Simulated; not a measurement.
**CoSn2: how settings move the results**

The task, for CoSn2: see how the k-point mesh moves the results, then see how the smearing width on a coarse mesh moves the results.

Method: DFT r2SCAN, scalar-relativistic, plane waves, PAW.

3 further runs of the same task are left out: 2 that didn't finish, 1 set aside as unsound or not needed. Runs told in other sessions of the task aren't counted.

## (1) The starting structure

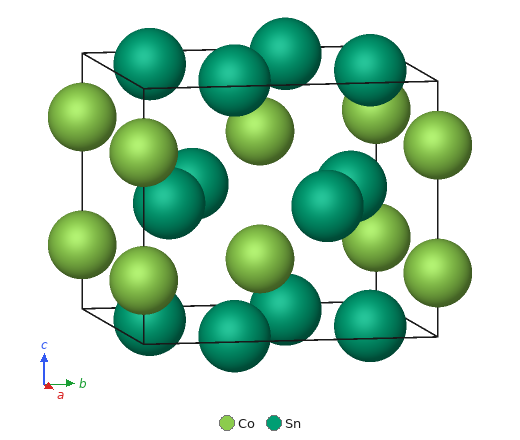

Start, viewed slightly off an axis; cobalt green, tin teal. Atoms on the faces are drawn again on the opposite ones. The cell drawn here is the conventional one.

Coordinates:

```cif
data_structure
_symmetry_space_group_name_H-M 'P 1'
_symmetry_Int_Tables_number 1
_cell_length_a 5.2632
_cell_length_b 5.2632
_cell_length_c 5.2632
_cell_angle_alpha 105.590
_cell_angle_beta 105.590
_cell_angle_gamma 117.549
_cell_volume 110.54
loop_
_atom_site_label
_atom_site_type_symbol
_atom_site_fract_x
_atom_site_fract_y
_atom_site_fract_z
_atom_site_occupancy
Co1 Co 0.25000 0.25000 0.00000 1
Co2 Co 0.75000 0.75000 0.00000 1
Sn1 Sn 0.65800 0.15800 0.81600 1
Sn2 Sn 0.15800 0.34200 0.50000 1
Sn3 Sn 0.34200 0.84200 0.18400 1
Sn4 Sn 0.84200 0.65800 0.50000 1
```

Source of the structure: the Crystallography Open Database. It is taken as it stands there.

## (2) The base input

input.yaml

```yaml
crystal:
  lattice:
    - [-3.1825, 3.1825, 2.7285]
    - [3.1825, -3.1825, 2.7285]
    - [3.1825, 3.1825, -2.7285]
  atoms:
    - { symbol: Co, position: [0.25, 0.25, 0.0], spin: 1.22 }
    - { symbol: Co, position: [0.75, 0.75, 0.0], spin: -1.39 }
    - { symbol: Sn, position: [0.658, 0.158, 0.816] }
    - { symbol: Sn, position: [0.158, 0.342, 0.5] }
    - { symbol: Sn, position: [0.342, 0.842, 0.184] }
    - { symbol: Sn, position: [0.842, 0.658, 0.5] }
basis:
  ecutwfc: 500
kpoints:
  mp_grid: { grid: [8, 8, 8] }
hamiltonian:
  xc: r2scan
scf:
  occupations: { method: gaussian, width: 0.1 }
output:
  forces: true
  stress: true
  eigenvalues: true
  populations: true
  write_density: true
  write_potential: true
  elf: true
  volumetric_format: npy
magnetization:
  spin_polarized: true
```

Its results, from an earlier run: -5736.1413 eV/atom at zero smearing, pressure -0.68 GPa, largest force 0.859 eV/Å, no gap on the mesh, site moments Co +1.01, Co -1.02 μB, in 26 SCF cycles and 8.1 min.

## (3) K-point mesh: 1×1×1

input.yaml

```yaml
crystal:
  lattice:
    - [-3.1825, 3.1825, 2.7285]
    - [3.1825, -3.1825, 2.7285]
    - [3.1825, 3.1825, -2.7285]
  atoms:
    - { symbol: Co, position: [0.25, 0.25, 0.0], spin: 1.11 }
    - { symbol: Co, position: [0.75, 0.75, 0.0], spin: -1.12 }
    - { symbol: Sn, position: [0.658, 0.158, 0.816] }
    - { symbol: Sn, position: [0.158, 0.342, 0.5] }
    - { symbol: Sn, position: [0.342, 0.842, 0.184] }
    - { symbol: Sn, position: [0.842, 0.658, 0.5] }
basis:
  ecutwfc: 500
kpoints:
  mp_grid: { grid: [1, 1, 1] }
hamiltonian:
  xc: r2scan
scf:
  occupations: { method: gaussian, width: 0.1 }
output:
  forces: true
  stress: true
  eigenvalues: true
  populations: true
magnetization:
  spin_polarized: true
```

Run with:

```bash
dft run input.yaml --threads 1 --pin off --max-ram 2560MiB --backend cpu --events-out ev --progress --plain --runs-dir out
```

What it wrote:

```text
Warning: RAYON_NUM_THREADS=1 ignored (pool sized by the plan → 1); use --threads N
Engine: dft, x86_64-unknown-linux-gnu
Pseudopotentials: kind: paw
Pseudopotential: Co, paw, valence charge 17, recommended cutoff 500 eV (meta_gga), Co.paw
Pseudopotential: Sn, paw, valence charge 14, recommended cutoff 500 eV (meta_gga), Sn.paw
Functional definition: r2SCAN
  parameter k0 = 0.174
  parameter k1 = 0.065
  parameter a1 = 4.9479
  exchange = r2scan_x(k0 = k0, k1 = k1, a1 = a1)
  correlation = r2scan_c
Crystal: 6 atoms, lattice volume = 110.540 Å³
Basis set: ecut = 500 eV, 2773 PW (Γ), exchange–correlation on 160×160×160 points (64 copies of the dense FFT grid, shifted against one another)
Bands: 56, of which v1, the nominal top of the filled ones, is band 45 counted from 1 (44 counted from 0)
Symmetry: 8 space group operations
Space group: I422 (ITA 97), of the structure as read, at distance tolerance 4.8e-5 Å
Magnetic group: BNS 97.151 (UNI 811), of the structure as read, at distance tolerance 4.8e-5 Å
k-points: 1
Non-local potential: Co, projectors of the file, l = 0: 3, l = 1: 2, l = 2: 3, l = 3: 1
Non-local potential: Sn, projectors of the file, l = 0: 2, l = 1: 2, l = 2: 2, l = 3: 2
PAW form: soft (Blöchl's): semilocal exchange-correlation on the pseudo side does not see the compensation charge
PAW frozen core: Co, regenerated for the run's functional (the file was generated under x = pbe(κ = 0.804, μ = 0.2195149727645171), c = pbe(β = 0.06672455060314922))
PAW frozen core: Sn, regenerated for the run's functional (the file was generated under x = pbe(κ = 0.804, μ = 0.2195149727645171), c = pbe(β = 0.06672455060314922))
PAW one-centre angular grid: Co, 590 points (default); XC on 160 Gauss nodes
PAW one-centre angular grid: Sn, 590 points (default); XC on 249 of its mesh's 2787 points in the sphere
Initial density: superposition of atomic densities (chi_scale 0.1, normalization cell)
Starting moments: Σ|m| = 2.23 μB on 2 of 6 sites
Initial wavefunctions: pseudopotential atomic-orbital guess
Functional: x = r2scan, c = r2scan; τ floored in thin density (d = 2e-4 eV/Å³)
iter 1 solved again at ethr=2.88e-3 eV; its pass at ethr=3.10e-3 eV (dr2=2.59e0 eV) is discarded
SCF iter   1: F=—  HF=-34410.798376 eV  |F-HF|=—  |Δ(HF+E_count)|=         —  Δρ=4.74e-2 (↑4.74e-2 ↓4.74e-2)  dr2=3.06e0  dr2_τ=5.82e-2  dr2_m=1.26e0  M=-0.010 μB ∫|m|=3.300 μB  β_m=0.30  ethr=2.88e-3  ⟨swp⟩=2.0  Hψ=585  notcnv=0
Mixer restart at iter 1: flushing history
preconditioner: auto → Resta (q_TF=auto, 2.636 Å⁻¹)  ε∞=4.7  [insulator: Δε(μ)=0.213 eV  Ē_g=15.873 eV  σ=0.100 eV  W_gap=0.86  n_scr=34 (ndim 8)  ℏωp=30.4 eV  f_vac=0.000  D(μ)=9.96/eV (n_scr^D=122)  ε∞_Penn≈4.7]
spin=Collinear: Resta preconditioning applied to the charge; magnetization (m = ρ↑ − ρ↓) channel mixes plain (no charge-response kernel on spin).
SCF iter   2: F=—  HF=-34410.429122 eV  |F-HF|=—  |Δ(HF+E_count)|=   3.69e-1  Δρ=3.44e-2 (↑3.44e-2 ↓3.43e-2)  dr2=1.23e0  dr2_τ=6.09e-2  dr2_m=9.93e-1  M=-0.008 μB ∫|m|=3.487 μB  β_m=0.30  ethr=2.88e-3  ⟨swp⟩=2.0  Hψ=166  notcnv=0  κ⁻¹=1.0e0(r=1)
SCF iter   3: F=—  HF=-34410.983498 eV  |F-HF|=—  |Δ(HF+E_count)|=   5.54e-1  Δρ=3.18e-2 (↑3.18e-2 ↓3.17e-2)  dr2=7.06e-1  dr2_τ=3.24e-2  dr2_m=8.97e-1  M=-0.006 μB ∫|m|=3.704 μB  β_m=0.30  ethr=1.37e-3  ⟨swp⟩=2.0  Hψ=140  notcnv=0  defer=10  κ⁻¹=2.6e-2(r=2)
SCF iter   4: F=—  HF=-34411.907212 eV  |F-HF|=—  |Δ(HF+E_count)|=   9.24e-1  Δρ=1.80e-2 (↑1.79e-2 ↓1.80e-2)  dr2=4.36e-2  dr2_τ=1.15e-2  dr2_m=3.11e-1  M=-0.001 μB ∫|m|=4.537 μB  β_m=0.30  ethr=7.84e-4  ⟨swp⟩=3.0  Hψ=210  notcnv=0  defer=10  κ⁻¹=4.5e-3(r=3)
SCF iter   5: F=—  HF=-34412.169698 eV  |F-HF|=—  |Δ(HF+E_count)|=         —  Δρ=2.74e-2 (↑2.73e-2 ↓2.74e-2)  dr2=1.50e-1  dr2_τ=1.38e-2  dr2_m=7.37e-1  M=-0.000 μB ∫|m|=5.141 μB  β_m=0.30  ethr=4.85e-5  ⟨swp⟩=2.0  Hψ=228  notcnv=0  defer=10
Mixer restart at iter 5: flushing history
SCF iter   6: F=—  HF=-34412.248223 eV  |F-HF|=—  |Δ(HF+E_count)|=   7.85e-2  Δρ=2.20e-2 (↑2.20e-2 ↓2.20e-2)  dr2=7.97e-2  dr2_τ=1.98e-2  dr2_m=4.80e-1  M=-0.000 μB ∫|m|=5.216 μB  β_m=0.30  ethr=4.85e-5  ⟨swp⟩=2.0  Hψ=156  notcnv=0  defer=10  κ⁻¹=1.0e0(r=1)
SCF iter   7: F=—  HF=-34412.332685 eV  |F-HF|=—  |Δ(HF+E_count)|=   8.45e-2  Δρ=4.72e-3 (↑4.72e-3 ↓4.72e-3)  dr2=1.97e-2  dr2_τ=1.36e-3  dr2_m=2.00e-2  M=-0.000 μB ∫|m|=5.491 μB  β_m=0.30  ethr=4.85e-5  ⟨swp⟩=2.0  Hψ=232  notcnv=0  defer=10  κ⁻¹=3.0e-2(r=2)
SCF iter   8: F=—  HF=-34412.324080 eV  |F-HF|=—  |Δ(HF+E_count)|=   8.60e-3  Δρ=1.48e-3 (↑1.47e-3 ↓1.48e-3)  dr2=5.75e-3  dr2_τ=1.22e-4  dr2_m=8.18e-4  M=-0.000 μB ∫|m|=5.550 μB  β_m=0.30  ethr=2.18e-5  ⟨swp⟩=2.0  Hψ=144  notcnv=0  defer=10  κ⁻¹=3.9e-3(r=3)
SCF iter   9: F=—  HF=-34412.325843 eV  |F-HF|=—  |Δ(HF+E_count)|=   1.76e-3  Δρ=8.24e-4 (↑8.24e-4 ↓8.22e-4)  dr2=1.31e-3  dr2_τ=1.58e-5  dr2_m=1.16e-4  M=-0.000 μB ∫|m|=5.498 μB  β_m=0.30  ethr=6.39e-6  ⟨swp⟩=2.0  Hψ=212  notcnv=0  defer=10  κ⁻¹=1.2e-3(r=4)
SCF iter  10: F=—  HF=-34412.326895 eV  |F-HF|=—  |Δ(HF+E_count)|=   1.05e-3  Δρ=5.37e-4 (↑5.37e-4 ↓5.30e-4)  dr2=7.80e-4  dr2_τ=6.54e-6  dr2_m=1.36e-5  M=-0.000 μB ∫|m|=5.489 μB  β_m=0.30  ethr=1.45e-6  ⟨swp⟩=2.0  Hψ=147  notcnv=0  defer=10  κ⁻¹=9.4e-5(r=5)
SCF iter  11: F=—  HF=-34412.327468 eV  |F-HF|=—  |Δ(HF+E_count)|=   5.73e-4  Δρ=2.41e-4 (↑2.41e-4 ↓2.36e-4)  dr2=2.05e-4  dr2_τ=6.81e-7  dr2_m=2.28e-5  M=-0.000 μB ∫|m|=5.485 μB  β_m=0.30  ethr=8.66e-7  ⟨swp⟩=2.0  Hψ=211  notcnv=0  defer=10  κ⁻¹=6.2e-6(r=6)
SCF iter  12: F=—  HF=-34412.327427 eV  |F-HF|=—  |Δ(HF+E_count)|=   4.05e-5  Δρ=1.65e-4 (↑1.63e-4 ↓1.65e-4)  dr2=3.28e-5  dr2_τ=5.57e-7  dr2_m=1.37e-5  M=-0.000 μB ∫|m|=5.486 μB  β_m=0.30  ethr=2.27e-7  ⟨swp⟩=2.0  Hψ=138  notcnv=0  defer=10  κ⁻¹=5.9e-6(r=7)
SCF iter  13: F=—  HF=-34412.327449 eV  |F-HF|=—  |Δ(HF+E_count)|=   2.16e-5  Δρ=1.19e-4 (↑1.17e-4 ↓1.19e-4)  dr2=3.56e-5  dr2_τ=2.59e-7  dr2_m=2.37e-6  M=-0.000 μB ∫|m|=5.489 μB  β_m=0.30  ethr=3.64e-8  ⟨swp⟩=2.0  Hψ=186  notcnv=0  defer=10  κ⁻¹=3.0e-7(r=8)
SCF iter  14: F=—  HF=-34412.327461 eV  |F-HF|=—  |Δ(HF+E_count)|=   1.22e-5  Δρ=1.07e-4 (↑1.05e-4 ↓1.07e-4)  dr2=2.14e-5  dr2_τ=1.19e-7  dr2_m=6.70e-6  M=-0.000 μB ∫|m|=5.489 μB  β_m=0.30  ethr=3.64e-8  ⟨swp⟩=1.0  Hψ=112  notcnv=0  defer=10  κ⁻¹=1.1e-6(r=8)
SCF iter  15: F=—  HF=-34412.327462 eV  |F-HF|=—  |Δ(HF+E_count)|=   4.02e-7  Δρ=1.38e-5 (↑1.38e-5 ↓1.18e-5)  dr2=2.89e-7  dr2_τ=8.84e-9  dr2_m=5.85e-8  M=-0.000 μB ∫|m|=5.489 μB  β_m=0.30  ethr=2.38e-8  ⟨swp⟩=2.0  Hψ=142  notcnv=0  defer=10  κ⁻¹=1.1e-6(r=8)
SCF iter  16: F=—  HF=-34412.327462 eV  |F-HF|=—  |Δ(HF+E_count)|=   1.78e-7  Δρ=1.12e-5 (↑1.12e-5 ↓8.98e-6)  dr2=1.64e-7  dr2_τ=2.94e-9  dr2_m=4.81e-8  M=-0.000 μB ∫|m|=5.489 μB  β_m=0.30  ethr=3.21e-10  ⟨swp⟩=2.0  Hψ=202  notcnv=0  defer=10  κ⁻¹=5.2e-6(r=8)
SCF iter  17: F=—  HF=-34412.327462 eV  |F-HF|=—  |Δ(HF+E_count)|=   1.54e-7  Δρ=4.74e-6 (↑4.74e-6 ↓1.66e-6)  dr2=2.13e-8  dr2_τ=3.90e-10  dr2_m=5.01e-9  M=-0.000 μB ∫|m|=5.489 μB  β_m=0.30  ethr=1.82e-10  ⟨swp⟩=2.0  Hψ=201  notcnv=0  defer=10  κ⁻¹=2.2e-5(r=8)
SCF iter  18: F=-34412.327462 eV  HF=-34412.327462 eV  |F-HF|=3.52e-8  |Δ(HF+E_count)|=   1.58e-8  Δρ=6.55e-6 (↑5.24e-6 ↓6.55e-6)  dr2=6.36e-8  dr2_τ=6.53e-10  dr2_m=1.86e-8  M=-0.000 μB ∫|m|=5.489 μB  ethr=2.37e-11  ⟨swp⟩=8.0  Hψ=519  notcnv=0
SCF 1 converged in 18 iterations: F = -34412.327462 eV  dr2 = 6.36e-8
this state was not tested for a lower state beside it, because the mixer in use, unlike msr1, does not test its closes by its own steps (another_mixer; see scf.mixing.algorithm and scf.lower_state_search)
SCF converged after 18 iterations
Magnetization: -0.0000 μB (45.0000 up, 45.0000 down)
Absolute magnetization: 5.5074 μB (∫|ρ↑−ρ↓|, with the PAW one-centre terms)
Spin contamination: 2.7062 ħ² per cell (⟨S²⟩ above its minimum at these occupations)
Per-site moments (μB) at R_I (Å): [(2.5120822669265483, 1.12550625), (-2.512183189962758, 1.12550625), (5.3016792089363165e-6, 1.138017082793212), (5.301679209529053e-6, 1.138017082793212), (5.301679208494697e-6, 1.1380170827932117), (5.301679209340537e-6, 1.138017082793212)]
Free energy (F): -34412.327462 eV
Harris-Foulkes:  -34412.327462 eV  (|F-HF|=3.52e-8)
Internal energy: -34412.327443 eV  (E = F + TS)
E sigma→0 (E₀):  -34412.327453 eV
Entropy (-TS):   -0.000019 eV (-0.003 meV/atom)
Fermi energy:    12.786966 eV
--- Per-component energies (eV) ---
  E_band       = -862.833063
  E_kinetic    = 1646.385126
  E_local      = -9744.587774  (includes V_loc(G=0)·N_el)
  E_nonlocal   = 775.287369
  E_hartree    = 4868.962310
  E_xc         = -1814.287392
  E_vxc        = -877.386176  (∫ρ·V_xc dr)
  E_paw        = -19679.277878  (= ΣΔE_a)
  E_vpaw       = -2455.404696  (= ΣTr[D̂ρ^β])
  E_aug_tail   = 0.000066  (compensation charges beyond the density's cutoff)
  E_vtau       = 54.924290  (kinetic-family band-sum trace: ∫τ·v_τ [+ j·A + Jᵃ·Aᵃ] dr)
  E_ewald      = -10467.160138
  E_core_change = 2.350867  (= ΣΔE_core)
  E_smearing   = -0.000019  (= −TS)
  E_closure    = 0.000000  (closes the sum)
  Σ components = -34412.327462   (vs F -34412.327462, Δ=0.00e0)
--- Forces (eV/Å), atoms counted from 1 ---
  atom   1  Co     0.00000000     0.00000000     0.00000000
  atom   2  Co     0.00000000     0.00000000     0.00000000
  atom   3  Sn     1.60735840     1.60735840    -0.00000000
  atom   4  Sn    -1.60735840     1.60735840     0.00000000
  atom   5  Sn    -1.60735840    -1.60735840     0.00000000
  atom   6  Sn     1.60735840    -1.60735840    -0.00000000
  max |Σ_I F_I| component: 6.66e-16 eV/Å
--- Stress (GPa, compression-positive) ---
        1.916736       0.000000      -0.000000
        0.000000       1.916736       0.000000
       -0.000000       0.000000      20.959753
  P = ⅓ Tr σ = 8.2644 GPa (82.644 kbar)
--- Band table (eV) ---
  k-point 0 ↑: bands = ["-88.4853", "-84.6580", "-50.5232", "-50.0717", "-50.0717", "-46.4828", "-46.4828", "-46.4025", "-7.1475", "-7.1233", "-7.0448", "-7.0448", "-7.0427", "-7.0127", "-6.9620", "-6.9620", "-6.9396", "-6.9067", "-6.8743", "-6.8601", "-6.8486", "-6.8486", "-6.8328", "-6.8328", "-6.8090", "-6.8057", "-6.7680", "-6.7680", "2.2890", "7.8152", "8.3366", "8.3366", "8.6370", "9.4697", "10.0161", "10.4681", "10.4681", "11.0975", "11.4327", "11.4327", "11.6438", "11.6673", "12.1245", "12.4806", "12.4806", "13.0825", "14.1592", "14.1592", "14.4562", "14.5188", "16.4140", "19.5445", "20.2873", "20.2873", "20.3046", "22.9622"]
  k-point 0 ↓: bands = ["-88.4855", "-84.6581", "-50.5237", "-50.0719", "-50.0719", "-46.4828", "-46.4828", "-46.4026", "-7.1475", "-7.1232", "-7.0448", "-7.0448", "-7.0427", "-7.0127", "-6.9620", "-6.9620", "-6.9396", "-6.9067", "-6.8743", "-6.8601", "-6.8486", "-6.8486", "-6.8328", "-6.8328", "-6.8090", "-6.8057", "-6.7680", "-6.7680", "2.2890", "7.8151", "8.3366", "8.3366", "8.6363", "9.4696", "10.0162", "10.4681", "10.4681", "11.0974", "11.4329", "11.4329", "11.6439", "11.6673", "12.1245", "12.4806", "12.4806", "13.0822", "14.1594", "14.1594", "14.4564", "14.5187", "16.4138", "19.5444", "20.2873", "20.2873", "20.3046", "22.9622"]
--- Löwdin populations: 6 sites ---
  site symbol       q [e]    m [muB]
     0     Co     15.9896     2.4375
     1     Co     15.9896    -2.4376
     2     Sn     14.3973     0.0000
     3     Sn     14.3973     0.0000
     4     Sn     14.3973     0.0000
     5     Sn     14.3973     0.0000
  spilling = 0.004797 (of n_electrons = 90.000000)
```

Run time: 16 s. Hardware: 1 thread of Intel Xeon Platinum 8259CL at 2.50GHz (Skylake/Cascade Lake), shared host; peak memory 0.69 GiB.

This run gives -5735.3879 eV/atom at zero smearing, pressure 8.26 GPa, largest force 2.273 eV/Å and a gap of 0.60 eV on the mesh. Site moments in spheres: Co +2.51, Co -2.51 μB; cell moment 0.00 μB. The log warns that the state wasn't tested for a lower one.

(Part 1 of 3 ends here.)
